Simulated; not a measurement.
# C₃H₆O₂: a spread of methods and bases

Aim: run C₃H₆O₂ under a spread of inputs, and see what each costs and gives.

Method: the settings change from run to run; program: unnamed code, Gaussian basis.

### 1 The molecule

The structure was relaxed beforehand with PBE0-D4 in a triple-zeta def2 set.

SMILES `CCC(=O)O`, 11 atoms, charge 0, spin multiplicity 1.

Atoms are counted from 1 here; the program's logs count them from 0.

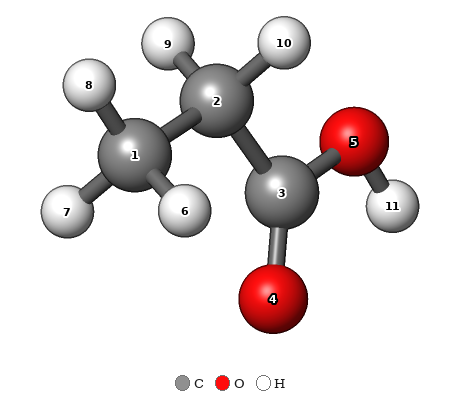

The structure; carbon grey, oxygen red, hydrogen white; atoms are numbered from 1 in the order of the file.

### 2 HF/def2-mTZVP

This run has a grid of angular degree 23, finite nuclei.

File in.yaml:

```yaml
crystal:
  periodic: [false, false, false]
  atoms:
    - {symbol: C, position_ang: [-0.777757, 1.122819, 0.548302]}
    - {symbol: C, position_ang: [0.347167, 0.112435, 0.479062]}
    - {symbol: C, position_ang: [0.240841, -0.804560, -0.704414]}
    - {symbol: O, position_ang: [-0.621543, -0.782206, -1.539348]}
    - {symbol: O, position_ang: [1.252829, -1.691841, -0.736429]}
    - {symbol: H, position_ang: [-1.746567, 0.626146, 0.615257]}
    - {symbol: H, position_ang: [-0.795171, 1.751000, -0.343224]}
    - {symbol: H, position_ang: [-0.659158, 1.766497, 1.421503]}
    - {symbol: H, position_ang: [1.326798, 0.598260, 0.426397]}
    - {symbol: H, position_ang: [0.384759, -0.515874, 1.374745]}
    - {symbol: H, position_ang: [1.113102, -2.239778, -1.521250]}
basis:
  gaussian: {orbitals: def2-mTZVP, final_grid: {core_spheres: 8, valence_spheres: 7, degree: 23}, nuclear_model: gaussian}
hamiltonian: {xc: {name: HF}}
output: {forces: true}
```

Run with:

```sh
$ dft run in.yaml --threads 4 --pin off --events-out ev --progress --plain --max-ram 10444MiB
```

Output:

```text
Functional definition: HF
  name "HF"
  cite "Fock, Z. Phys. 61, 126 (1930) doi:10.1007/BF01340294"
  parent pbe
  exchange = exact_x
  correlation = 0
1167 factors; integrals over basis functions are off by at most 1.1e-3 eV
mean field evaluation 1: about -7259.0229 eV, gradient 4.7e1 eV
mean field evaluation 2: about -7259.1545 eV, gradient 4.7e1 eV
mean field evaluation 4: about -7263.5888 eV, gradient 5.1e0 eV
mean field evaluation 8: about -7263.6702 eV, gradient 4.8e-1 eV
mean field -7263.67186881 eV, -266.9350176853 hartree, gradient 1.7e-5 eV, S^2 0.000000; 0 other end points of the search recorded, 0 dependent functions left out
the calculation of the forces begins
reference -7263.67186881 eV, -266.9350176853 hartree; 20, 20 occupied and 103, 103 virtual orbitals, 1167 factors
Total energy: -7263.67186881 eV, -266.9350176853 hartree
Atom 0 at    -0.777757     1.122819     0.548302 Å, force    -0.382630     0.315225    -0.010030 eV/Å
Atom 1 at     0.347167     0.112435     0.479062 Å, force     0.410747    -0.082285     0.311063 eV/Å
Atom 2 at     0.240841    -0.804560    -0.704414 Å, force    -0.458855    -0.356830    -0.875379 eV/Å
Atom 3 at    -0.621543    -0.782206    -1.539348 Å, force     1.178012    -0.128422     1.024628 eV/Å
Atom 4 at     1.252829    -1.691841    -0.736429 Å, force    -0.884065    -0.080552    -0.981394 eV/Å
Atom 5 at    -1.746567     0.626146     0.615257 Å, force     0.293874     0.168290     0.001773 eV/Å
Atom 6 at    -0.795171     1.751000    -0.343224 Å, force     0.006098    -0.171876     0.291985 eV/Å
Atom 7 at    -0.659158     1.766497     1.421503 Å, force    -0.027158    -0.186665    -0.245916 eV/Å
Atom 8 at     1.326798     0.598260     0.426397 Å, force    -0.331369    -0.140938    -0.009259 eV/Å
Atom 9 at     0.384759    -0.515874     1.374745 Å, force    -0.045250     0.198069    -0.298089 eV/Å
Atom 10 at     1.113102    -2.239778    -1.521250 Å, force     0.240596     0.465985     0.790620 eV/Å
Dipole moment:     0.261579     0.011940     0.274642 e Å
```

Run time: 0.95 s. Hardware: 4 threads of Arm Neoverse V1, shared host.

Largest force 1.567 eV/Å, dipole 1.82 D.

### 3 revPBE0/STO-3G

Options: charge +1, multiplicity 2, atoms shaken by 0.03 Å, D3(BJ) dispersion.

File in.yaml:

```yaml
crystal:
  periodic: [false, false, false]
  atoms:
    - {symbol: C, position_ang: [-0.732578, 1.143168, 0.591750]}
    - {symbol: C, position_ang: [0.334441, 0.066001, 0.500709]}
    - {symbol: C, position_ang: [0.255351, -0.811522, -0.724783]}
    - {symbol: O, position_ang: [-0.606936, -0.736937, -1.568630]}
    - {symbol: O, position_ang: [1.279878, -1.703798, -0.721206]}
    - {symbol: H, position_ang: [-1.781488, 0.654484, 0.611741]}
    - {symbol: H, position_ang: [-0.779331, 1.721788, -0.346793]}
    - {symbol: H, position_ang: [-0.657177, 1.761002, 1.431089]}
    - {symbol: H, position_ang: [1.325738, 0.586401, 0.404493]}
    - {symbol: H, position_ang: [0.404244, -0.533064, 1.343143]}
    - {symbol: H, position_ang: [1.063111, -2.257151, -1.501653]}
basis:
  gaussian: {orbitals: STO-3G}
total_charge: 1
magnetization: {spin_polarized: true, initial_magnetization: 1}
hamiltonian: {xc: {name: revPBE0}, dispersion: d3bj}
output: {forces: true}
```

The command is unchanged.

Output:

```text
Functional definition: revPBE0
  name "revPBE0"
  cite "Zhang & Yang, Phys. Rev. Lett. 80, 890 (1998) doi:10.1103/PhysRevLett.80.890"
  cite "Adamo & Barone, J. Chem. Phys. 110, 6158 (1999) doi:10.1063/1.478522"
  cite "Perdew, Burke & Ernzerhof, Phys. Rev. Lett. 77, 3865 (1996) doi:10.1103/PhysRevLett.77.3865"
  parameter a = 0.25
  parameter kappa = 1.245
  parameter beta = 0.06672455060314922
  exchange = (1 - a)*pbe_x(kappa = kappa, mu = beta*pi^2/3) + a*exact_x
  correlation = pbe_c(beta = beta)
442 factors; integrals over basis functions are off by at most 4.5e-5 eV
mean field evaluation 1: about -7195.2634 eV, gradient 1.8e1 eV
mean field evaluation 2: about -7194.3852 eV, gradient 2.3e1 eV
mean field evaluation 4: about -7197.1506 eV, gradient 2.2e0 eV
mean field evaluation 8: about -7197.1568 eV, gradient 4.6e-2 eV
mean field evaluation 16: about -7197.1570 eV, gradient 4.5e-4 eV
mean field -7197.15695518 eV, -264.4906396946 hartree, gradient 6.1e-5 eV, S^2 0.756481; 2 other end points of the search recorded, 0 dependent functions left out
the calculation of the forces begins
reference -7197.15697718 eV, -264.4906405030 hartree; 20, 19 occupied and 11, 12 virtual orbitals, 442 factors
Total energy: -7197.58342175 eV, -264.5063120520 hartree
Atom 0 at    -0.732578     1.143168     0.591750 Å, force    -3.963358    -2.310192    -3.002652 eV/Å
Atom 1 at     0.334441     0.066001     0.500709 Å, force     0.778689     4.183372    -1.284748 eV/Å
Atom 2 at     0.255351    -0.811522    -0.724783 Å, force     6.233499    -0.571388     6.538243 eV/Å
Atom 3 at    -0.606936    -0.736937    -1.568630 Å, force    -6.452956     0.518717    -6.422901 eV/Å
Atom 4 at     1.279878    -1.703798    -0.721206 Å, force     0.406527     0.633796     1.129550 eV/Å
Atom 5 at    -1.781488     0.654484     0.611741 Å, force     1.795182     0.701467     0.436103 eV/Å
Atom 6 at    -0.779331     1.721788    -0.346793 Å, force     0.518409     0.349396     0.355145 eV/Å
Atom 7 at    -0.657177     1.761002     1.431089 Å, force     0.614324     1.451804     2.044368 eV/Å
Atom 8 at     1.325738     0.586401     0.404493 Å, force    -0.144440    -0.437114    -0.149677 eV/Å
Atom 9 at     0.404244    -0.533064     1.343143 Å, force     0.008776    -2.337242     2.684376 eV/Å
Atom 10 at     1.063111    -2.257151    -1.501653 Å, force     0.205349    -2.182616    -2.327807 eV/Å
Dipole moment:     0.181320    -0.425613    -0.319181 e Å
```

Wall time 0.9 s (4 threads of Arm Neoverse V1, shared host).

Largest force 9.119 eV/Å, ⟨S²⟩ 0.756.

### 4 PBE-QIDH/x2c-TZVPPall

Options: unrestricted orbitals, high accuracy.

File in.yaml:

```yaml
crystal:
  periodic: [false, false, false]
  atoms:
    - {symbol: C, position_ang: [-0.777757, 1.122819, 0.548302]}
    - {symbol: C, position_ang: [0.347167, 0.112435, 0.479062]}
    - {symbol: C, position_ang: [0.240841, -0.804560, -0.704414]}
    - {symbol: O, position_ang: [-0.621543, -0.782206, -1.539348]}
    - {symbol: O, position_ang: [1.252829, -1.691841, -0.736429]}
    - {symbol: H, position_ang: [-1.746567, 0.626146, 0.615257]}
    - {symbol: H, position_ang: [-0.795171, 1.751000, -0.343224]}
    - {symbol: H, position_ang: [-0.659158, 1.766497, 1.421503]}
    - {symbol: H, position_ang: [1.326798, 0.598260, 0.426397]}
    - {symbol: H, position_ang: [0.384759, -0.515874, 1.374745]}
    - {symbol: H, position_ang: [1.113102, -2.239778, -1.521250]}
basis:
  gaussian: {orbitals: x2c-TZVPPall}
magnetization: {spin_polarized: true, initial_magnetization: 0}
hamiltonian: {xc: {name: PBE-QIDH}}
accuracy: high
output: {forces: true}
```

Launched as before.

Output:

```text
Functional definition: PBE-QIDH
  name "PBE-QIDH"
  cite "Brémond, Sancho-García, Pérez-Jiménez & Adamo, J. Chem. Phys. 141, 031101 (2014) doi:10.1063/1.4890314"
  cite "Perdew, Burke & Ernzerhof, Phys. Rev. Lett. 77, 3865 (1996) doi:10.1103/PhysRevLett.77.3865"
  parameter a = 3^(-1/3)
  parameter c = 1/3
  exchange = (1 - a)*pbe_x + a*exact_x
  correlation = (1 - c)*pbe_c + c*(mp2_os + mp2_ss)
4291 factors; integrals over basis functions are off by at most 3.3e-8 eV
mean field evaluation 1: about -7286.3133 eV, gradient 3.7e1 eV
mean field evaluation 2: about -7286.4384 eV, gradient 3.7e1 eV
mean field evaluation 4: about -7291.4370 eV, gradient 4.7e0 eV
mean field evaluation 8: about -7291.5317 eV, gradient 3.9e-1 eV
mean field evaluation 16: about -7291.5326 eV, gradient 1.3e-4 eV
mean field -7291.53260763 eV, -267.9588809522 hartree, gradient 8.8e-8 eV, S^2 0.000000; 0 other end points of the search recorded, 0 dependent functions left out
5 core orbitals not correlated: weight in the atoms' cores, before any rotation towards them, 1.000 or more for the frozen orbitals, at most 0.000 for the correlated occupied ones
reference -7291.53260874 eV, -267.9588809929 hartree; 15, 15 occupied and 219, 219 virtual orbitals, 4291 factors
second order -29.71210178 eV of doubles, -0.00000000 eV of singles
the calculation of the forces begins
Total energy: -7301.43664267 eV, -268.3228475265 hartree
Relativity: scalar
Atom 0 at    -0.777757     1.122819     0.548302 Å, force    -0.081119     0.047450    -0.024731 eV/Å
Atom 1 at     0.347167     0.112435     0.479062 Å, force     0.124535    -0.039359     0.077583 eV/Å
Atom 2 at     0.240841    -0.804560    -0.704414 Å, force    -0.036187    -0.045117    -0.087440 eV/Å
Atom 3 at    -0.621543    -0.782206    -1.539348 Å, force     0.188740     0.003623     0.191964 eV/Å
Atom 4 at     1.252829    -1.691841    -0.736429 Å, force    -0.196291    -0.044924    -0.251537 eV/Å
Atom 5 at    -1.746567     0.626146     0.615257 Å, force     0.180039     0.075452    -0.011836 eV/Å
Atom 6 at    -0.795171     1.751000    -0.343224 Å, force     0.015300    -0.119251     0.154129 eV/Å
Atom 7 at    -0.659158     1.766497     1.421503 Å, force    -0.011120    -0.121564    -0.153664 eV/Å
Atom 8 at     1.326798     0.598260     0.426397 Å, force    -0.186392    -0.086514    -0.010600 eV/Å
Atom 9 at     0.384759    -0.515874     1.374745 Å, force    -0.023634     0.106321    -0.174947 eV/Å
Atom 10 at     1.113102    -2.239778    -1.521250 Å, force     0.026129     0.223882     0.291078 eV/Å
Dipole moment:     0.237385    -0.002178     0.233919 e Å
```

It took 85 s on 4 threads of Arm Neoverse V1, shared host; peak memory 2.1 GiB.

Largest force 0.368 eV/Å, dipole 1.60 D, ⟨S²⟩ 0.000.

### 5 SVWN5/cc-pVTZ

Set apart from the defaults: atoms shaken by 0.15 Å, the search for lower states set to light.

File in.yaml:

```yaml
crystal:
  periodic: [false, false, false]
  atoms:
    - {symbol: C, position_ang: [-0.930313, 1.156824, 0.742167]}
    - {symbol: C, position_ang: [0.215395, 0.229581, 0.658753]}
    - {symbol: C, position_ang: [0.437355, -0.751897, -0.749152]}
    - {symbol: O, position_ang: [-0.893483, -1.087187, -1.377824]}
    - {symbol: O, position_ang: [1.254294, -1.620048, -0.766761]}
    - {symbol: H, position_ang: [-1.840557, 0.509063, 0.438865]}
    - {symbol: H, position_ang: [-0.790002, 1.866751, -0.445779]}
    - {symbol: H, position_ang: [-0.516202, 1.693362, 1.322791]}
    - {symbol: H, position_ang: [1.160721, 0.579383, 0.115048]}
    - {symbol: H, position_ang: [0.376282, -0.399645, 1.275605]}
    - {symbol: H, position_ang: [1.064851, -2.267167, -1.491790]}
basis:
  gaussian: {orbitals: cc-pVTZ}
hamiltonian: {xc: {name: SVWN5}}
scf: {lower_state_search: light}
output: {forces: true}
```

Same command.

Output:

```text
Functional definition: SVWN5
  name "SVWN5"
  cite "Dirac, Proc. Camb. Phil. Soc. 26, 376 (1930) doi:10.1017/S0305004100016108"
  cite "Slater, Phys. Rev. 81, 385 (1951) doi:10.1103/PhysRev.81.385"
  cite "Vosko, Wilk & Nusair, Can. J. Phys. 58, 1200 (1980) doi:10.1139/p80-159"
  exchange = slater_x
  correlation = vwn5_c
1186 factors; their error is unknown
mean field evaluation 1: about -7221.0347 eV, gradient 9.5e1 eV
mean field evaluation 2: about -7093.0983 eV, gradient 2.2e2 eV
mean field evaluation 4: about -7238.4304 eV, gradient 2.1e1 eV
mean field evaluation 8: about -7239.5604 eV, gradient 4.5e-1 eV
mean field evaluation 16: about -7239.5302 eV, gradient 4.6e-3 eV
mean field -7239.53017399 eV, -266.0478267643 hartree, gradient 2.0e-5 eV, S^2 0.000000; 0 other end points of the search recorded, 0 dependent functions left out
the calculation of the forces begins
reference -7239.53020823 eV, -266.0478280226 hartree; 20, 20 occupied and 214, 214 virtual orbitals, 1186 factors
Total energy: -7239.53020823 eV, -266.0478280226 hartree
Atom 0 at    -0.930313     1.156824     0.742167 Å, force    -3.905348    -7.122527   -13.928357 eV/Å
Atom 1 at     0.215395     0.229581     0.658753 Å, force     1.436612     5.777028   -13.243906 eV/Å
Atom 2 at     0.437355    -0.751897    -0.749152 Å, force   -15.894908     1.750814     0.215851 eV/Å
Atom 3 at    -0.893483    -1.087187    -1.377824 Å, force     7.137719     2.320513     2.198001 eV/Å
Atom 4 at     1.254294    -1.620048    -0.766761 Å, force     6.097088    -3.873848    -0.286097 eV/Å
Atom 5 at    -1.840557     0.509063     0.438865 Å, force     0.576973     1.521616     1.563927 eV/Å
Atom 6 at    -0.790002     1.866751    -0.445779 Å, force    -0.561830    -1.879122     3.402345 eV/Å
Atom 7 at    -0.516202     1.693362     1.322791 Å, force     3.194857     8.226422     9.105608 eV/Å
Atom 8 at     1.160721     0.579383     0.115048 Å, force     0.012212     1.439608     2.389412 eV/Å
Atom 9 at     0.376282    -0.399645     1.275605 Å, force     2.271128    -8.109433     8.576031 eV/Å
Atom 10 at     1.064851    -2.267167    -1.491790 Å, force    -0.364503    -0.051072     0.007184 eV/Å
Dipole moment:     0.608425    -0.094951     0.191186 e Å
```

Wall time 1.5 s (4 threads of Arm Neoverse V1, shared host).

Largest force 16.124 eV/Å, dipole 3.10 D.

### 6 B2GP-PLYP/x2c-TZVPPall

This run has atoms shaken by 0.03 Å.

File in.yaml:

```yaml
crystal:
  periodic: [false, false, false]
  atoms:
    - {symbol: C, position_ang: [-0.788287, 1.111976, 0.583405]}
    - {symbol: C, position_ang: [0.362743, 0.137641, 0.533201]}
    - {symbol: C, position_ang: [0.224056, -0.846251, -0.733830]}
    - {symbol: O, position_ang: [-0.635373, -0.765930, -1.550411]}
    - {symbol: O, position_ang: [1.218908, -1.719221, -0.723978]}
    - {symbol: H, position_ang: [-1.743343, 0.598641, 0.602672]}
    - {symbol: H, position_ang: [-0.772102, 1.771397, -0.340052]}
    - {symbol: H, position_ang: [-0.611935, 1.785012, 1.417459]}
    - {symbol: H, position_ang: [1.301789, 0.566238, 0.429833]}
    - {symbol: H, position_ang: [0.324663, -0.502852, 1.392790]}
    - {symbol: H, position_ang: [1.138379, -2.227177, -1.530323]}
basis:
  gaussian: {orbitals: x2c-TZVPPall}
hamiltonian: {xc: {name: B2GP-PLYP}}
output: {forces: true}
```

Launched as before.

Output:

```text
Functional definition: B2GP-PLYP
  name "B2GP-PLYP"
  cite "Karton, Tarnopolsky, Lamère, Schatz & Martin, J. Phys. Chem. A 112, 12868 (2008) doi:10.1021/jp801805p"
  cite "Becke, Phys. Rev. A 38, 3098 (1988) doi:10.1103/PhysRevA.38.3098"
  cite "Lee, Yang & Parr, Phys. Rev. B 37, 785 (1988) doi:10.1103/PhysRevB.37.785"
  parameter a = 0.65
  parameter c = 0.36
  exchange = (1 - a)*b88_x + a*exact_x
  correlation = (1 - c)*lyp_c + c*(mp2_os + mp2_ss)
1443 factors; integrals over basis functions are off by at most 1.1e-3 eV
mean field evaluation 1: about -7286.6147 eV, gradient 5.6e1 eV
mean field evaluation 2: about -7286.7935 eV, gradient 5.6e1 eV
mean field evaluation 4: about -7292.4850 eV, gradient 7.2e0 eV
mean field evaluation 8: about -7292.5913 eV, gradient 6.2e-1 eV
mean field evaluation 16: about -7292.5923 eV, gradient 2.7e-4 eV
mean field -7292.59233834 eV, -267.9978253373 hartree, gradient 6.4e-6 eV, S^2 0.000000; 0 other end points of the search recorded, 0 dependent functions left out
5 core orbitals not correlated: weight in the atoms' cores, before any rotation towards them, 1.000 or more for the frozen orbitals, at most 0.000 for the correlated occupied ones
reference -7292.59245887 eV, -267.9978297667 hartree; 15, 15 occupied and 219, 219 virtual orbitals, 1443 factors
second order -30.31284438 eV of doubles, -0.00000000 eV of singles
the calculation of the forces begins
Total energy: -7303.50508284 eV, -268.3988613009 hartree
Relativity: scalar
Atom 0 at    -0.788287     1.111976     0.583405 Å, force     0.700532     1.296461    -1.532929 eV/Å
Atom 1 at     0.362743     0.137641     0.533201 Å, force    -2.244744    -2.271294    -1.981084 eV/Å
Atom 2 at     0.224056    -0.846251    -0.733830 Å, force     0.151099     2.315214     2.766156 eV/Å
Atom 3 at    -0.635373    -0.765930    -1.550411 Å, force    -0.550982    -0.292192    -0.902925 eV/Å
Atom 4 at     1.218908    -1.719221    -0.723978 Å, force     0.538863    -0.448300    -0.081076 eV/Å
Atom 5 at    -1.743343     0.598641     0.602672 Å, force     0.004602     0.167772     0.275604 eV/Å
Atom 6 at    -0.772102     1.771397    -0.340052 Å, force    -0.150326    -0.863825     1.049291 eV/Å
Atom 7 at    -0.611935     1.785012     1.417459 Å, force    -0.505998    -0.090412     0.204216 eV/Å
Atom 8 at     1.301789     0.566238     0.429833 Å, force     1.670983     0.922918     0.098517 eV/Å
Atom 9 at     0.324663    -0.502852     1.392790 Å, force     0.342297    -0.298235     0.474192 eV/Å
Atom 10 at     1.138379    -2.227177    -1.530323 Å, force     0.043675    -0.438107    -0.369962 eV/Å
Dipole moment:     0.269522    -0.054492     0.175977 e Å
```

Run time: 13 s. Hardware: 4 threads of Arm Neoverse V1, shared host; peak memory 0.79 GiB.

Largest force 3.758 eV/Å, dipole 1.57 D.

### 7 CCSD(T)/6-31++G**

Set apart from the defaults: atoms shaken by 0.03 Å, the search for lower states set to off.

File in.yaml:

```yaml
crystal:
  periodic: [false, false, false]
  atoms:
    - {symbol: C, position_ang: [-0.813737, 1.118260, 0.504047]}
    - {symbol: C, position_ang: [0.352586, 0.160038, 0.492618]}
    - {symbol: C, position_ang: [0.251729, -0.824584, -0.716917]}
    - {symbol: O, position_ang: [-0.629499, -0.776745, -1.546841]}
    - {symbol: O, position_ang: [1.231341, -1.672056, -0.712916]}
    - {symbol: H, position_ang: [-1.764919, 0.613040, 0.599938]}
    - {symbol: H, position_ang: [-0.797974, 1.752403, -0.352804]}
    - {symbol: H, position_ang: [-0.612426, 1.777286, 1.409112]}
    - {symbol: H, position_ang: [1.318298, 0.596297, 0.384594]}
    - {symbol: H, position_ang: [0.349520, -0.527545, 1.357673]}
    - {symbol: H, position_ang: [1.148716, -2.246913, -1.567426]}
basis:
  gaussian: {orbitals: "6-31++G**"}
hamiltonian: {xc: {name: HF}}
correlation: {method: ccsd_t}
scf: {lower_state_search: off}
```

Launched as before.

Output:

```text
Functional definition: HF
  name "HF"
  cite "Fock, Z. Phys. 61, 126 (1930) doi:10.1007/BF01340294"
  parent pbe
  exchange = exact_x
  correlation = 0
these checks for a lower state are left out or cut short: stability, starts, cluster_reference, orbital_swaps, neighbouring_geometries, increment
1184 factors; integrals over basis functions are off by at most 1.0e-3 eV
mean field evaluation 1: about -7256.3929 eV, gradient 4.8e1 eV
mean field evaluation 2: about -7256.4808 eV, gradient 4.8e1 eV
mean field evaluation 4: about -7261.3294 eV, gradient 5.2e0 eV
mean field evaluation 8: about -7261.4145 eV, gradient 4.4e-1 eV
mean field -7261.41597874 eV, -266.8521152542 hartree, gradient 6.3e-6 eV, S^2 0.000000; 0 other end points of the search recorded, 0 dependent functions left out
5 core orbitals not correlated: weight in the atoms' cores, before any rotation towards them, 1.000 or more for the frozen orbitals, at most 0.000 for the correlated occupied ones
reference -7261.41597874 eV, -266.8521152542 hartree; 15, 15 occupied and 111, 111 virtual orbitals, 1184 factors
second order -21.46060872 eV of doubles, -0.00000000 eV of singles
cycle   1  -21.65585500 eV  change   -2.0e-1 eV  update   1.2e-1
cycle   2  -22.22963988 eV  change   -5.7e-1 eV  update   3.5e-2
cycle   3  -22.39064692 eV  change   -1.6e-1 eV  update   1.9e-2
cycle   4  -22.38484086 eV  change    5.8e-3 eV  update   4.5e-3
cycle   5  -22.38246859 eV  change    2.4e-3 eV  update   2.0e-3
cycle   6  -22.38293788 eV  change   -4.7e-4 eV  update   6.4e-4
cycle   7  -22.38273994 eV  change    2.0e-4 eV  update   2.7e-4
cycle   8  -22.38258939 eV  change    1.5e-4 eV  update   9.5e-5
cycle   9  -22.38260682 eV  change   -1.7e-5 eV  update   4.0e-5
cycle  10  -22.38262812 eV  change   -2.1e-5 eV  update   1.6e-5
perturbative correction -0.71753302 eV, -0.0263688521 hartree
Total energy: -7284.51613988 eV, -267.7010305182 hartree
Checks for a lower state left out: stability, starts, cluster_reference, orbital_swaps, neighbouring_geometries, increment
```

Run time: 14 s. Hardware: 4 threads of Arm Neoverse V1, shared host; peak memory 0.9 GiB.

T1 0.015.

(Part 1 of 2 ends here.)
